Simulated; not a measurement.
Geometry relaxation, with input and output: CH₆Sn

The run: geometry relaxation of CH₆Sn. Method and program: RKS PBE0-D4/def2-TZVP.

Figures and captions count atoms from 1; the log counts them from 0 in places.

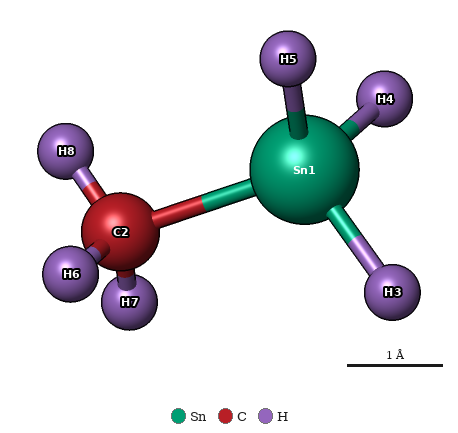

**Figure 1.** The starting structure (ball-and-stick view, seen at a tilt; atoms are numbered from 1 in the order of the input). Sticks mark near contacts.

## Summary

| quantity | value |
| --- | --- |
| outcome | converged |
| total energy | −6964.8902 eV |
| mean-field energy | −6964.7955 eV |
| dispersion energy | −0.0947 eV |
| SCF solution under orbital rotations | stable |
| largest force (length of the vector) at the end | 0.006 eV/Å |
| dipole moment | 0.78 D |
| hardware | 8 threads of Oxide Virtual Turin-like, 27 GiB of memory available, shared host |
| wall time | 3.5 s (CPU time 15 s) |
| peak memory | 0.47 GiB |

## Input file
```yaml
crystal:
  periodic: [false, false, false]
  atoms:
    - {symbol: Sn, position_ang: [-0.898493, 0.689752, -0.520213]}
    - {symbol: C, position_ang: [-0.380159, -1.267883, 0.156155]}
    - {symbol: H, position_ang: [-1.235902, 0.702127, -2.193296]}
    - {symbol: H, position_ang: [-2.231920, 1.314556, 0.342791]}
    - {symbol: H, position_ang: [0.434758, 1.746630, -0.251842]}
    - {symbol: H, position_ang: [0.489843, -1.629878, -0.391000]}
    - {symbol: H, position_ang: [-1.215197, -1.949074, -0.006765]}
    - {symbol: H, position_ang: [-0.141447, -1.240798, 1.218971]}
basis:
  gaussian: {orbitals: def2-TZVP}
hamiltonian: {xc: pbe0, dispersion: d4}
relax: {f_tol: 0.005, max_steps: 200}
```

Launch command:
```bash
dft run in.yaml --threads 8 --pin off --events-out ev --progress --plain --max-ram 19148MiB
```

## Log
```
Functional definition: PBE0
  name "PBE0"
  cite "Adamo & Barone, J. Chem. Phys. 110, 6158 (1999) doi:10.1063/1.478522"
  cite "Perdew, Burke & Ernzerhof, Phys. Rev. Lett. 77, 3865 (1996) doi:10.1103/PhysRevLett.77.3865"
  parent pbe
  parameter a = 0.25
  parameter kappa = 0.804
  parameter beta = 0.06672455060314922
  exchange = (1 - a)*pbe_x(kappa = kappa, mu = beta*pi^2/3) + a*exact_x
  correlation = pbe_c(beta = beta)
905 factors; their error is unknown
mean field evaluation 1: about -6959.1324 eV, gradient 5.0e1 eV
mean field evaluation 2: about -6955.3767 eV, gradient 5.8e1 eV
mean field evaluation 4: about -6964.7184 eV, gradient 1.8e0 eV
mean field evaluation 8: about -6964.7212 eV, gradient 7.9e-2 eV
mean field evaluation 16: about -6964.7909 eV, gradient 5.9e-5 eV
mean field -6964.79088419 eV, -255.9513440893 hartree, gradient 5.9e-5 eV, S^2 0.000000; 0 other end points of the search recorded, 0 dependent functions left out
the calculation of the forces begins
reference -6964.79092116 eV, -255.9513454480 hartree; 17, 17 occupied and 100, 100 virtual orbitals, 905 factors
relax step   1: F+E_penalty+E_count = -6964.88558707 eV  Δ(F+E_penalty+E_count) = +0.000e0 eV  max|allowed force component| = 2.544e-1 eV/Å  Δτ_max = 0.0000 Å  (24 SCF iters, accepted)
these checks for a lower state are left out or cut short: starts, cluster_reference, orbital_swaps, neighbouring_geometries, increment
905 factors; their error is unknown
mean field -6964.79257967 eV, -255.9514063968 hartree, gradient 1.2e-5 eV, S^2 0.000000; 0 other end points of the search recorded, 0 dependent functions left out
the calculation of the forces begins
reference -6964.79261653 eV, -255.9514077514 hartree; 17, 17 occupied and 100, 100 virtual orbitals, 905 factors
relax step   2: F+E_penalty+E_count = -6964.88736375 eV  Δ(F+E_penalty+E_count) = -1.777e-3 eV  max|allowed force component| = 1.718e-1 eV/Å  Δτ_max = 0.0418 Å  (28 SCF iters, accepted)
these checks for a lower state are left out or cut short: starts, cluster_reference, orbital_swaps, neighbouring_geometries, increment
905 factors; their error is unknown
mean field -6964.79543661 eV, -255.9515113874 hartree, gradient 1.2e-5 eV, S^2 0.000000; 0 other end points of the search recorded, 0 dependent functions left out
the calculation of the forces begins
reference -6964.79547352 eV, -255.9515127438 hartree; 17, 17 occupied and 100, 100 virtual orbitals, 905 factors
relax step   3: F+E_penalty+E_count = -6964.89017664 eV  Δ(F+E_penalty+E_count) = -2.813e-3 eV  max|allowed force component| = 4.541e-3 eV/Å  Δτ_max = 0.0153 Å  (28 SCF iters, accepted)
905 factors; their error is unknown
mean field evaluation 32: about -6964.7954 eV, gradient 2.2e-5 eV
```

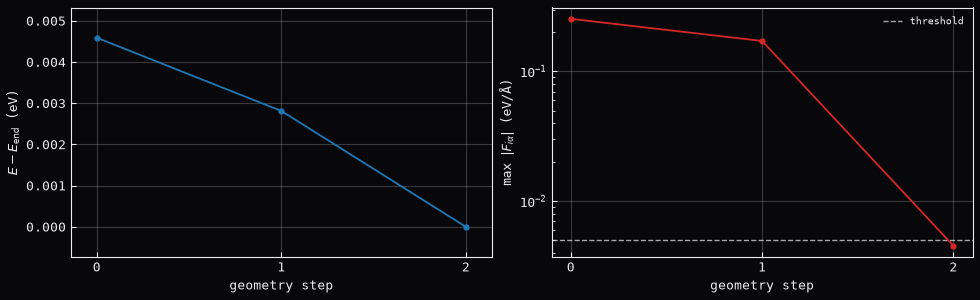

**Figure 2.** Progress of the relaxation, step by step (the first geometry is step 0 here and step 1 in the log).

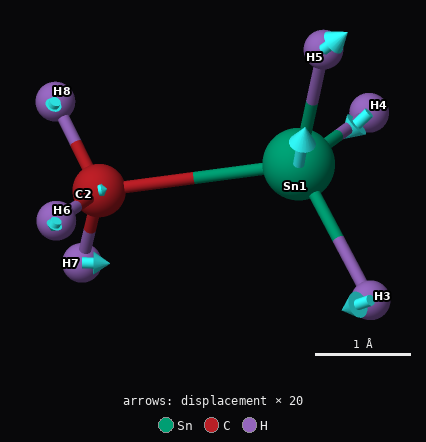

**Figure 3.** The starting structure with the displacements as teal arrows, magnified 20 times (ball-and-stick view, seen at a tilt). The two geometries are laid on each other by the best rigid fit. The energy falls by 0.005 eV in 2 geometry steps. Largest force component: 0.25 eV/Å at the start, 0.0045 eV/Å at the end. Sn1 moves most after the best rigid fit: 0.028 Å. By element the largest moves are Sn 0.028 Å, H 0.022 Å, C 0.004 Å. Distances before and after: Sn1–H5 1.722 → 1.709 Å, Sn1–C2 2.135 → 2.139 Å. (Atoms are counted from 1 in the order of the input.)

```
mean field -6964.79543661 eV, -255.9515113874 hartree, gradient 2.2e-5 eV, S^2 0.000000; 1 other end points of the search recorded, 0 dependent functions left out
the calculation of the forces begins
reference -6964.79547352 eV, -255.9515127438 hartree; 17, 17 occupied and 100, 100 virtual orbitals, 905 factors
Total energy: -6964.89021355 eV, -255.9549943756 hartree
Atom 0 at    -0.876404     0.706341    -0.515541 Å, force    -0.002730     0.004541    -0.002186 eV/Å
Atom 1 at    -0.380895    -1.263689     0.154819 Å, force     0.002415     0.001065     0.000684 eV/Å
Atom 2 at    -1.243690     0.683887    -2.184913 Å, force     0.001343     0.000679     0.001065 eV/Å
Atom 3 at    -2.235052     1.293612     0.339673 Å, force     0.001803     0.000406    -0.000072 eV/Å
Atom 4 at     0.440868     1.763969    -0.253708 Å, force    -0.002478    -0.000520    -0.000850 eV/Å
Atom 5 at     0.485223    -1.635672    -0.392271 Å, force     0.002135    -0.002499    -0.001365 eV/Å
Atom 6 at    -1.221666    -1.936672    -0.012401 Å, force    -0.002778    -0.002294    -0.000546 eV/Å
Atom 7 at    -0.146901    -1.246343     1.219143 Å, force     0.000291    -0.001377     0.003269 eV/Å
Dipole moment:     0.038023    -0.150261     0.051223 e Å
```

## Trajectory as extended XYZ (Å, eV, eV/Å), 3 frames, from step=1 to step=3
```
8
Properties=species:S:1:pos:R:3:forces:R:3 step=1 energy=-6964.88559
Sn   -0.8985    0.6898   -0.5202    0.2544   0.2435   0.0411
C    -0.3802   -1.2679    0.1562   -0.0476  -0.0350  -0.0112
H    -1.2359    0.7021   -2.1933   -0.0470  -0.0430  -0.0180
H    -2.2319    1.3146    0.3428   -0.0535  -0.0390  -0.0016
H     0.4348    1.7466   -0.2518   -0.1068  -0.0878  -0.0207
H     0.4898   -1.6299   -0.3910   -0.0051  -0.0069  -0.0179
H    -1.2152   -1.9491   -0.0068    0.0224  -0.0316   0.0169
H    -0.1414   -1.2408    1.2190   -0.0168  -0.0002   0.0114
8
Properties=species:S:1:pos:R:3:forces:R:3 step=2 energy=-6964.88736
Sn   -0.8659    0.7150   -0.5135   -0.1718  -0.1193  -0.0387
C    -0.3871   -1.2623    0.1520    0.0706   0.0348   0.0190
H    -1.2526    0.6776   -2.1801    0.0416   0.0324   0.0118
H    -2.2397    1.2846    0.3332    0.0437   0.0310   0.0065
H     0.4545    1.7608   -0.2475    0.0184   0.0290   0.0002
H     0.4820   -1.6266   -0.3953    0.0110  -0.0303   0.0085
H    -1.2201   -1.9464   -0.0094   -0.0225   0.0516  -0.0212
H    -0.1497   -1.2373    1.2154    0.0089  -0.0293   0.0139
8
Properties=species:S:1:pos:R:3:forces:R:3 step=3 energy=-6964.89018
Sn   -0.8764    0.7063   -0.5155   -0.0027   0.0045  -0.0022
C    -0.3809   -1.2637    0.1548    0.0024   0.0011   0.0007
H    -1.2437    0.6839   -2.1849    0.0013   0.0007   0.0011
H    -2.2351    1.2936    0.3397    0.0018   0.0004  -0.0001
H     0.4409    1.7640   -0.2537   -0.0025  -0.0005  -0.0008
H     0.4852   -1.6357   -0.3923    0.0021  -0.0025  -0.0014
H    -1.2217   -1.9367   -0.0124   -0.0028  -0.0023  -0.0005
H    -0.1469   -1.2463    1.2191    0.0003  -0.0014   0.0033
```
